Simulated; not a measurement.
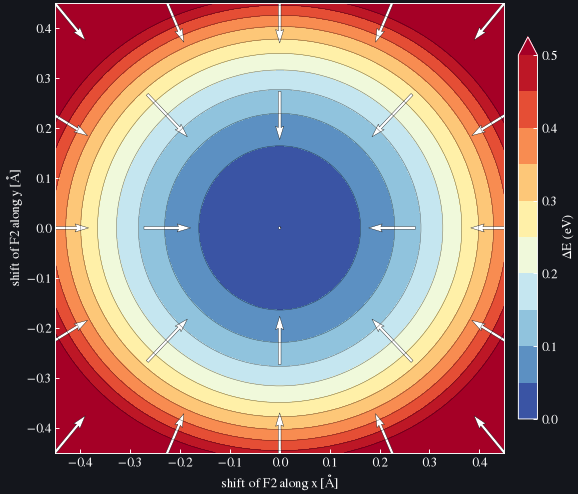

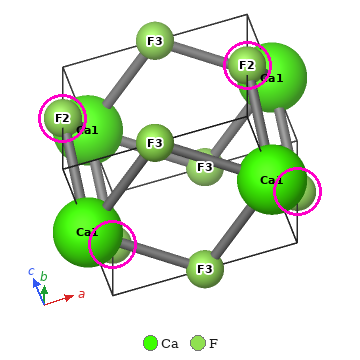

Energy landscape of CaF2 (P4/mmm, No. 123; 3 atoms in the cell). Atom F2 is moved over a plane while all other atoms and the cell stay fixed (its periodic images move with it) (x along [1 0 0], y along [0 1 0], z along [0 0 1] of the conventional cell). First axis: shift of F2 along x. Second axis: shift of F2 along y. Grid: 5 × 5 points; 9 points were computed and 16 follow by symmetry. Energies are in eV per cell, from the lowest grid point. The reference cell is the one listed in the database, not relaxed at this level. Computed with DFT LDA, scalar-relativistic, plane waves, PAW. Settings: cutoff 420 eV, k-mesh 6×6×8 in the order of the run's cell vectors, gaussian smearing 0.05 eV, no spin polarisation.

In the figure: filled contours, arrows along the force (downhill), their lengths compressed, one colour for all values above the top of the scale. Between grid points the surface is interpolated. The second picture is the structure at the lowest point

> Summarise what can be read from the map.

The lowest grid point is at shift of F2 along x = 0.000 Å, shift of F2 along y = 0.000 Å. It is the only kind of minimum in the scanned range. The highest grid point, shift of F2 along x = −0.450 Å, shift of F2 along y = −0.450 Å, lies 0.98 eV above the lowest. Near the minimum the well is nearly round, with a curvature of about 3.5 eV/Å².

Grid values (eV):

```
shift of F2 along y ↓, shift of F2 along x →  −0.450  −0.225  0.000  0.225  0.450
                                       0.450    0.98    0.58   0.46   0.58   0.98
                                       0.225    0.52    0.20   0.10   0.20   0.52
                                       0.000    0.39    0.10   0.00   0.10   0.39
                                      −0.225    0.52    0.20   0.10   0.20   0.52
                                      −0.450    0.98    0.58   0.46   0.58   0.98
```
